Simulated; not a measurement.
**FeB2: a line through a two-coordinate scan**

One line of a two-coordinate grid on FeB₂ (P6/mmm, No. 191; 3 atoms in the cell): volume per atom is varied, at total spin moment of the cell, held fixed = 1.875 μB.

Program: an electronic-structure code. Level of theory: DFT PBE, scalar-relativistic, plane waves, PAW. These are calculated values, not measurements.

29 further runs of the same task are left out: 1 that didn't finish, 28 set aside as unsound or not needed.

### 1 Starting point

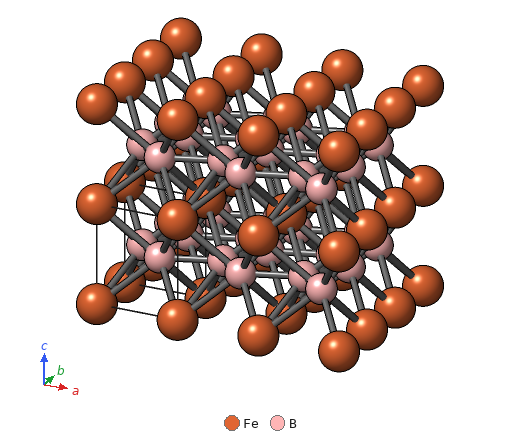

Start, viewed slightly off an axis; iron orange, boron pink. 3×3×2 cells are drawn. Atoms on the faces are drawn again on the opposite ones.

Coordinates:

```cif
data_structure
_symmetry_space_group_name_H-M 'P6/mmm'
_symmetry_Int_Tables_number 191
_cell_length_a 3.0281
_cell_length_b 3.0281
_cell_length_c 2.7361
_cell_angle_alpha 90.000
_cell_angle_beta 90.000
_cell_angle_gamma 120.000
_cell_volume 21.73
loop_
_atom_site_label
_atom_site_type_symbol
_atom_site_symmetry_multiplicity
_atom_site_Wyckoff_symbol
_atom_site_fract_x
_atom_site_fract_y
_atom_site_fract_z
_atom_site_occupancy
Fe1 Fe 1 a 0.00000 0.00000 0.00000 1
B1 B 2 d 0.33333 0.66667 0.50000 1
```

It is the result of an earlier relaxation at this level (volume 7.24 Å³/atom; gap on the mesh: none (metal), site moments up to 0.7 μB).

### 2 What is varied

The energy is mapped over volume and a fixed ferromagnetic moment.

- volume per atom: 7 values from 5.94 to 8.55 Å³
- total spin moment of the cell, held fixed: 9 values from 0.000 to 3.000 μB

Nothing else is relaxed (shape and fractional coordinates fixed). Points are written as (first, second).

### 3 The run at (5.94 Å³, 1.875 μB)

input.yaml

```yaml
crystal:
  lattice:
    - [2.8342964566, 0.0, 0.0]
    - [-1.4171482283, 2.4545727333, 0.0]
    - [0.0, 0.0, 2.5610225391]
  atoms:
    - { symbol: Fe, position: [0.0, 0.0, 0.0], spin: 1.875 }
    - { symbol: B, position: [0.3333333333, 0.6666666667, 0.5] }
    - { symbol: B, position: [0.6666666667, 0.3333333333, 0.5] }
basis:
  ecutwfc: 520.0
kpoints:
  mp_grid: { grid: [18, 18, 16] }
hamiltonian:
  xc: pbe
scf:
  occupations: { method: gaussian, width: 0.15 }
  lower_state_search: "off"
output:
  forces: true
  stress: true
  eigenvalues: true
  populations: true
magnetization:
  spin_polarized: true
  initial_magnetization: 1.875
  spin_locking: { lock_magnetization: hard }
```

Command:

```sh
$ dft run input.yaml --threads 2 --pin off --max-ram 4096MiB --backend cpu --events-out ev --progress --plain --runs-dir out
```

Log, shortened:

```text
Warning: output.stress: scf.convergence.dr2_threshold = 1e-7 eV (the SCF's general default) is looser than the 3e-10 eV advised for a printed stress (1e-10 eV for each atom of the cell: 3). What an SCF threshold leaves in a stress goes as its square root, and in the free energy as the [...]
Warning: RAYON_NUM_THREADS=2 ignored (pool sized by the plan → 2); use --threads N
[...]
Pseudopotentials: kind: paw
Pseudopotential: Fe, paw, valence charge 16, recommended cutoff 420 eV (normal), Fe.paw
Pseudopotential: B, paw, valence charge 3, recommended cutoff 420 eV (normal), B.paw
Functional definition: PBE
[...]
Crystal: 3 atoms, lattice volume = 17.817 Å³
Basis set: ecut = 520 eV, 465 PW (Γ), exchange–correlation on 48×48×40 points (8 copies of the dense FFT grid, shifted against one another)
Bands: 16, of which v1, the nominal top of the filled ones, is band 11 counted from 1 (10 counted from 0)
Symmetry: 24 space group operations
Space group: P6/mmm (ITA 191), of the structure as read, at distance tolerance 2.6e-5 Å
Magnetic group: BNS 191.233 (UNI 1463), of the structure as read, at distance tolerance 2.6e-5 Å
k-points: 333 of 5184
[...]
Starting moments: Σ|m| = 1.875 μB on 1 of 3 sites
[...]
SCF iter   1: F=—  HF=-4792.469573 eV  |F-HF|=—  |Δ(HF+E_count)|=         —  Δρ=9.47e-2 (↑9.43e-2 ↓9.47e-2)  dr2=6.09e0  dr2_m=4.67e-2  M=1.875 μB ∫|m|=1.889 μB  β_m=0.30  ethr=3.10e-3  ⟨swp⟩=4.4  Hψ=46582  notcnv=0
[...]
SCF iter   9: F=-4791.198738 eV  HF=-4791.198738 eV  |F-HF|=5.73e-9  |Δ(HF+E_count)|=   6.62e-8  Δρ=7.26e-6 (↑7.26e-6 ↓1.74e-6)  dr2=6.29e-9  dr2_m=2.22e-9  M=1.875 μB ∫|m|=1.899 μB  ethr=4.55e-10  ⟨swp⟩=6.6  Hψ=48226  notcnv=0
[...]
SCF converged after 9 iterations
Stability checked in part: among states of this total moment the steps that led to this state did not find it unstable. No probe was made; neither looks for a lower state of another moment (fixed_total_moment; see scf.lower_state_search)
Magnetization: 1.8750 μB (11.9375 up, 10.0625 down)
Absolute magnetization: 1.8987 μB (∫|ρ↑−ρ↓|, with the PAW one-centre terms)
Spin contamination: 0.0114 ħ² per cell (⟨S²⟩ above its minimum at these occupations)
Per-site moments (μB) at R_I (Å): [(1.5404690877564753, 0.8571125251581065), (0.07575102318522779, 0.6750075016536251), (0.0757510231852277, 0.6750075016536251)]
Free energy (F): -4791.198738 eV
[...]
E sigma→0 (E₀):  -4791.190321 eV
Entropy (-TS):   -0.016835 eV (-5.612 meV/atom)
Fermi energy:    22.271263 (↑ 22.782453, ↓ 21.760074) eV
[...]
--- Forces (eV/Å), atoms counted from 1 ---
  atom   1  Fe     0.00000000     0.00000000     0.00000000
  atom   2  B     -0.00000000    -0.00000000    -0.00000000
  atom   3  B     -0.00000000     0.00000000     0.00000000
[...]
--- Stress (GPa, compression-positive) ---
       98.697394       0.000000      -0.000000
       -0.000000      98.697394      -0.000000
       -0.000000      -0.000000     102.063730
  P = ⅓ Tr σ = 99.8195 GPa (998.195 kbar)
--- Band table (eV; the first three rows and the last of 666) ---
  k-point 0 ↑: bands = ["-66.8141", "-33.1244", "-32.7501", "-32.7501", "4.5908", "15.5585", "15.5585", "16.1572", "19.7300", "19.7300", "20.6654", "24.1384", "24.1384", "26.2967", "26.2967", "29.1487"]
[...]
--- Löwdin populations: 3 sites ---
  site symbol       q [e]    m [muB]
     0     Fe     15.2760     1.5400
     1      B      3.3256     0.1672
     2      B      3.3256     0.1672
  spilling = 0.003307 (of n_electrons = 22.000000)
```

It took 8.9 s on 2 threads of Arm Neoverse V2, shared host; peak memory 0.48 GiB.

### 4 The run at (6.37 Å³, 1.875 μB)

Changes to input.yaml since step 3:

```diff
@@ -2,5 +2,5 @@
   lattice:
-    - [2.8342964566, 0.0, 0.0]
-    - [-1.4171482283, 2.4545727333, 0.0]
-    - [0.0, 0.0, 2.5610225391]
+    - [2.9017197893, 0.0, 0.0]
+    - [-1.4508598947, 2.5129630522, 0.0]
+    - [0.0, 0.0, 2.6219451269]
   atoms:
```

Command:

```sh
$ dft run input.yaml --threads 2 --pin off --max-ram 4096MiB --backend cpu --events-out ev --progress --plain --runs-dir out
```

Log, shortened:

```text
Warning: output.stress: scf.convergence.dr2_threshold = 1e-7 eV (the SCF's general default) is looser than the 3e-10 eV advised for a printed stress (1e-10 eV for each atom of the cell: 3). What an SCF threshold leaves in a stress goes as its square root, and in the free energy as the [...]
Warning: RAYON_NUM_THREADS=2 ignored (pool sized by the plan → 2); use --threads N
[...]
[... 4 set-up lines as earlier in the session ...]
[...]
Crystal: 3 atoms, lattice volume = 19.119 Å³
Basis set: ecut = 520 eV, 525 PW (Γ), exchange–correlation on 48×48×40 points (8 copies of the dense FFT grid, shifted against one another)
Bands: 16, of which v1, the nominal top of the filled ones, is band 11 counted from 1 (10 counted from 0)
[... 1 set-up line as earlier in the session ...]
Space group: P6/mmm (ITA 191), of the structure as read, at distance tolerance 2.7e-5 Å
[...]
Free energy (F): -4791.839094 eV
[...]
E sigma→0 (E₀):  -4791.829699 eV
Entropy (-TS):   -0.018790 eV (-6.263 meV/atom)
Fermi energy:    20.592720 (↑ 20.990626, ↓ 20.194814) eV
[...]
--- Forces (eV/Å), atoms counted from 1 ---
  atom   1  Fe     0.00000000     0.00000000     0.00000000
  atom   2  B     -0.00000000    -0.00000000     0.00000000
  atom   3  B      0.00000000     0.00000000     0.00000000
[...]
--- Stress (GPa, compression-positive) ---
       57.067350       0.000000       0.000000
        0.000000      57.067350       0.000000
        0.000000       0.000000      65.419702
  P = ⅓ Tr σ = 59.8515 GPa (598.515 kbar)
--- Band table (eV; the first three rows and the last of 666) ---
  k-point 0 ↑: bands = ["-68.3427", "-34.6527", "-34.2794", "-34.2794", "3.6297", "14.3795", "14.3795", "14.9517", "18.1803", "18.1803", "19.1459", "22.2912", "22.2912", "24.5004", "24.5004", "27.0297"]
[...]
--- Löwdin populations: 3 sites ---
  site symbol       q [e]    m [muB]
     0     Fe     15.2450     1.5821
     1      B      3.3418     0.1471
     2      B      3.3418     0.1471
  spilling = 0.003250 (of n_electrons = 22.000000)
```

Wall time 9.4 s (2 threads of Arm Neoverse V2, shared host); peak memory 0.48 GiB.

### 5 The run at (6.81 Å³, 1.875 μB)

Changes to input.yaml since step 4:

```diff
@@ -2,5 +2,5 @@
   lattice:
-    - [2.9017197893, 0.0, 0.0]
-    - [-1.4508598947, 2.5129630522, 0.0]
-    - [0.0, 0.0, 2.6219451269]
+    - [2.9662927783, 0.0, 0.0]
+    - [-1.4831463891, 2.5688849011, 0.0]
+    - [0.0, 0.0, 2.6802921921]
   atoms:
```

Command:

```sh
$ dft run input.yaml --threads 2 --pin off --max-ram 4096MiB --backend cpu --events-out ev --progress --plain --runs-dir out
```

Log, shortened:

```text
Warning: output.stress: scf.convergence.dr2_threshold = 1e-7 eV (the SCF's general default) is looser than the 3e-10 eV advised for a printed stress (1e-10 eV for each atom of the cell: 3). What an SCF threshold leaves in a stress goes as its square root, and in the free energy as the [...]
Warning: RAYON_NUM_THREADS=2 ignored (pool sized by the plan → 2); use --threads N
[...]
[... 4 set-up lines as earlier in the session ...]
[...]
Crystal: 3 atoms, lattice volume = 20.424 Å³
Basis set: ecut = 520 eV, 573 PW (Γ), exchange–correlation on 48×48×40 points (8 copies of the dense FFT grid, shifted against one another)
Bands: 16, of which v1, the nominal top of the filled ones, is band 11 counted from 1 (10 counted from 0)
[... 2 set-up lines as earlier in the session ...]
[...]
Free energy (F): -4792.200574 eV
[...]
E sigma→0 (E₀):  -4792.190216 eV
Entropy (-TS):   -0.020715 eV (-6.905 meV/atom)
Fermi energy:    19.110213 (↑ 19.408603, ↓ 18.811822) eV
[...]
--- Forces (eV/Å), atoms counted from 1 ---
  atom   1  Fe    -0.00000000     0.00000000     0.00000000
  atom   2  B     -0.00000000     0.00000000    -0.00000000
  atom   3  B      0.00000000    -0.00000000     0.00000000
[...]
--- Stress (GPa, compression-positive) ---
       26.256894      -0.000000      -0.000000
       -0.000000      26.256894      -0.000000
       -0.000000      -0.000000      38.675619
  P = ⅓ Tr σ = 30.3965 GPa (303.965 kbar)
--- Band table (eV; the first three rows and the last of 666) ---
  k-point 0 ↑: bands = ["-69.7011", "-36.0080", "-35.6379", "-35.6379", "2.8047", "13.3308", "13.3308", "13.8737", "16.8071", "16.8071", "17.8065", "20.6599", "20.6599", "22.9158", "22.9158", "25.1280"]
[...]
--- Löwdin populations: 3 sites ---
  site symbol       q [e]    m [muB]
     0     Fe     15.2182     1.6235
     1      B      3.3556     0.1271
     2      B      3.3556     0.1271
  spilling = 0.003207 (of n_electrons = 22.000000)
```

It took 10 s on 2 threads of Arm Neoverse V2, shared host; peak memory 0.5 GiB.

### 6 The run at (7.24 Å³, 1.875 μB)

Changes to input.yaml since step 5:

```diff
@@ -2,5 +2,5 @@
   lattice:
-    - [2.9662927783, 0.0, 0.0]
-    - [-1.4831463891, 2.5688849011, 0.0]
-    - [0.0, 0.0, 2.6802921921]
+    - [3.0281025232, 0.0, 0.0]
+    - [-1.5140512616, 2.6224137103, 0.0]
+    - [0.0, 0.0, 2.7361424365]
   atoms:
```

Command:

```sh
$ dft run input.yaml --threads 2 --pin off --max-ram 4096MiB --backend cpu --events-out ev --progress --plain --runs-dir out
```

Log, shortened:

```text
Warning: output.stress: scf.convergence.dr2_threshold = 1e-7 eV (the SCF's general default) is looser than the 3e-10 eV advised for a printed stress (1e-10 eV for each atom of the cell: 3). What an SCF threshold leaves in a stress goes as its square root, and in the free energy as the [...]
Warning: RAYON_NUM_THREADS=2 ignored (pool sized by the plan → 2); use --threads N
[...]
[... 4 set-up lines as earlier in the session ...]
[...]
Crystal: 3 atoms, lattice volume = 21.728 Å³
Basis set: ecut = 520 eV, 587 PW (Γ), exchange–correlation on 48×48×48 points (8 copies of the dense FFT grid, shifted against one another)
Bands: 16, of which v1, the nominal top of the filled ones, is band 11 counted from 1 (10 counted from 0)
[... 1 set-up line as earlier in the session ...]
Space group: P6/mmm (ITA 191), of the structure as read, at distance tolerance 2.8e-5 Å
[...]
Free energy (F): -4792.354863 eV
[...]
E sigma→0 (E₀):  -4792.343549 eV
Entropy (-TS):   -0.022628 eV (-7.543 meV/atom)
Fermi energy:    17.795115 (↑ 18.005129, ↓ 17.585100) eV
[...]
--- Forces (eV/Å), atoms counted from 1 ---
  atom   1  Fe     0.00000000     0.00000000     0.00000000
  atom   2  B      0.00000000     0.00000000     0.00000000
  atom   3  B     -0.00000000     0.00000000     0.00000000
[...]
--- Stress (GPa, compression-positive) ---
        3.373068      -0.000000       0.000000
       -0.000000       3.373068       0.000000
        0.000000       0.000000      19.082046
  P = ⅓ Tr σ = 8.6094 GPa (86.094 kbar)
--- Band table (eV; the first three rows and the last of 666) ---
  k-point 0 ↑: bands = ["-70.9121", "-37.2145", "-36.8492", "-36.8492", "2.0917", "12.3945", "12.3945", "12.9064", "15.5853", "15.5853", "16.6204", "19.2135", "19.2135", "21.5116", "21.5116", "23.4156"]
[...]
--- Löwdin populations: 3 sites ---
  site symbol       q [e]    m [muB]
     0     Fe     15.1954     1.6647
     1      B      3.3674     0.1073
     2      B      3.3674     0.1073
  spilling = 0.003172 (of n_electrons = 22.000000)
```

Wall time 11 s (2 threads of Arm Neoverse V2, shared host); peak memory 0.51 GiB.

### 7 Point (8.11 Å³, 1.875 μB)

Changes to input.yaml since step 6:

```diff
@@ -2,5 +2,5 @@
   lattice:
-    - [3.0281025232, 0.0, 0.0]
-    - [-1.5140512616, 2.6224137103, 0.0]
-    - [0.0, 0.0, 2.7361424365]
+    - [3.1447308374, 0.0, 0.0]
+    - [-1.5723654187, 2.7234167933, 0.0]
+    - [0.0, 0.0, 2.8415258168]
   atoms:
```

Command:

```sh
$ dft run input.yaml --threads 2 --pin off --max-ram 4096MiB --backend cpu --events-out ev --progress --plain --runs-dir out
```

Log, shortened:

```text
[...]
SCF converged after 9 iterations
Stability checked in part: among states of this total moment the steps that led to this state did not find it unstable. No probe was made; neither looks for a lower state of another moment (fixed_total_moment; see scf.lower_state_search)
Magnetization: 1.8750 μB (11.9375 up, 10.0625 down)
Absolute magnetization: 1.9638 μB (∫|ρ↑−ρ↓|, with the PAW one-centre terms)
Spin contamination: 0.0308 ħ² per cell (⟨S²⟩ above its minimum at these occupations)
Per-site moments (μB) at R_I (Å): [(1.7380319717306683, 0.9509902122988416), (0.03651392500135801, 0.7489396181509977), (0.03651392500135802, 0.7489396181509977)]
Free energy (F): -4792.242371 eV
[...]
E sigma→0 (E₀):  -4792.229306 eV
Entropy (-TS):   -0.026131 eV (-8.710 meV/atom)
Fermi energy:    15.559805 (↑ 15.618156, ↓ 15.501454) eV
[...]
--- Forces (eV/Å), atoms counted from 1 ---
  atom   1  Fe    -0.00000000    -0.00000000     0.00000000
  atom   2  B      0.00000000     0.00000000     0.00000000
  atom   3  B     -0.00000000    -0.00000000     0.00000000
[...]
--- Stress (GPa, compression-positive) ---
      -26.479695       0.000000       0.000000
        0.000000     -26.479695       0.000000
        0.000000       0.000000      -6.028140
  P = ⅓ Tr σ = -19.6625 GPa (-196.625 kbar)
--- Band table (eV; the first three rows and the last of 666) ---
  k-point 0 ↑: bands = ["-72.9832", "-39.2743", "-38.9220", "-38.9220", "0.9207", "10.7886", "10.7886", "11.2358", "13.4991", "13.4991", "14.6100", "16.7575", "16.7575", "19.1278", "19.1278", "20.4462"]
[...]
--- Löwdin populations: 3 sites ---
  site symbol       q [e]    m [muB]
     0     Fe     15.1599     1.7477
     1      B      3.3856     0.0671
     2      B      3.3856     0.0671
  spilling = 0.003129 (of n_electrons = 22.000000)
```

It took 11 s on 2 threads of Arm Neoverse V2, shared host; peak memory 0.53 GiB.

### 8 The run at (8.55 Å³, 1.875 μB)

Changes to input.yaml since step 7:

```diff
@@ -2,5 +2,5 @@
   lattice:
-    - [3.1447308374, 0.0, 0.0]
-    - [-1.5723654187, 2.7234167933, 0.0]
-    - [0.0, 0.0, 2.8415258168]
+    - [3.1998414626, 0.0, 0.0]
+    - [-1.5999207313, 2.7711439947, 0.0]
+    - [0.0, 0.0, 2.8913228496]
   atoms:
```

Command:

```sh
$ dft run input.yaml --threads 2 --pin off --max-ram 4096MiB --backend cpu --events-out ev --progress --plain --runs-dir out
```

Log, shortened:

```text
[...]
SCF converged after 9 iterations
Stability checked in part: among states of this total moment the steps that led to this state did not find it unstable. No probe was made; neither looks for a lower state of another moment (fixed_total_moment; see scf.lower_state_search)
Magnetization: 1.8750 μB (11.9375 up, 10.0625 down)
Absolute magnetization: 1.9873 μB (∫|ρ↑−ρ↓|, with the PAW one-centre terms)
Spin contamination: 0.0369 ħ² per cell (⟨S²⟩ above its minimum at these occupations)
Per-site moments (μB) at R_I (Å): [(1.7786738181130481, 0.9676560790777432), (0.027561026402213886, 0.7620645985417236), (0.027561026402213848, 0.7620645985417236)]
Free energy (F): -4792.044418 eV
[...]
E sigma→0 (E₀):  -4792.030545 eV
Entropy (-TS):   -0.027746 eV (-9.249 meV/atom)
Fermi energy:    14.603213 (↑ 14.595286, ↓ 14.611140) eV
[...]
--- Forces (eV/Å), atoms counted from 1 ---
  atom   1  Fe     0.00000000     0.00000000     0.00000000
  atom   2  B     -0.00000000     0.00000000    -0.00000000
  atom   3  B      0.00000000    -0.00000000     0.00000000
[...]
--- Stress (GPa, compression-positive) ---
      -35.987537       0.000000      -0.000000
       -0.000000     -35.987537      -0.000000
       -0.000000      -0.000000     -13.843289
  P = ⅓ Tr σ = -28.6061 GPa (-286.061 kbar)
--- Band table (eV; the first three rows and the last of 666) ---
  k-point 0 ↑: bands = ["-73.8739", "-40.1591", "-39.8143", "-39.8143", "0.4356", "10.0955", "10.0955", "10.5101", "12.6023", "12.6023", "13.7522", "15.7085", "15.7085", "18.1091", "18.1091", "19.1518"]
[...]
--- Löwdin populations: 3 sites ---
  site symbol       q [e]    m [muB]
     0     Fe     15.1461     1.7898
     1      B      3.3926     0.0466
     2      B      3.3926     0.0466
  spilling = 0.003121 (of n_electrons = 22.000000)
```

It took 12 s on 2 threads of Arm Neoverse V2, shared host; peak memory 0.55 GiB.

### 9 The line in numbers

| volume per atom (Å³) | step | energy (meV/atom) | pressure (GPa) | absolute magnetic moment (μB per cell) |
| --- | --- | --- | --- | --- |
| 5.94 | 3 | 386 | 100 | 1.899 |
| 6.37 | 4 | 172 | 60 | 1.906 |
| 6.81 | 5 | 52 | 30 | 1.916 |
| 7.24 | 6 | 0.31 | 9 | 1.929 |
| 7.68 | – | 0 | −8 | 1.945 |
| 8.11 | 7 | 38 | −20 | 1.964 |
| 8.55 | 8 | 104 | −29 | 1.987 |

Energies count from the lowest point of the line. Rows without a step come from runs not printed here or follow by symmetry.

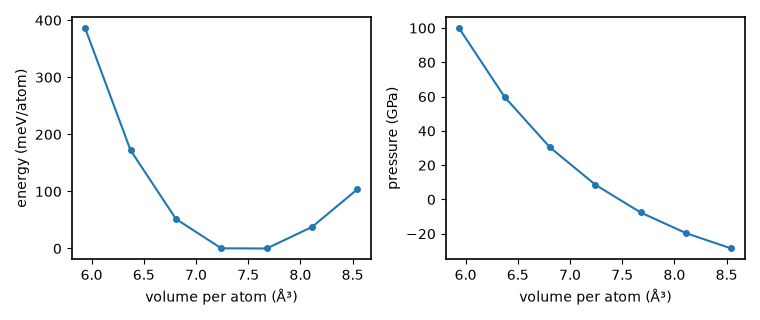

Energy and pressure along the line.

In words: The lowest point of the line is at 7.68 Å³. A parabola through the lowest point and its two neighbours puts the minimum at 7.463 Å³, with a curvature of about 200 meV/atom per (Å³)². The highest point computed, at 5.94 Å³, lies 386 meV/atom above the lowest. This is one cut through a surface in two coordinates; the map's lowest point lies off it.
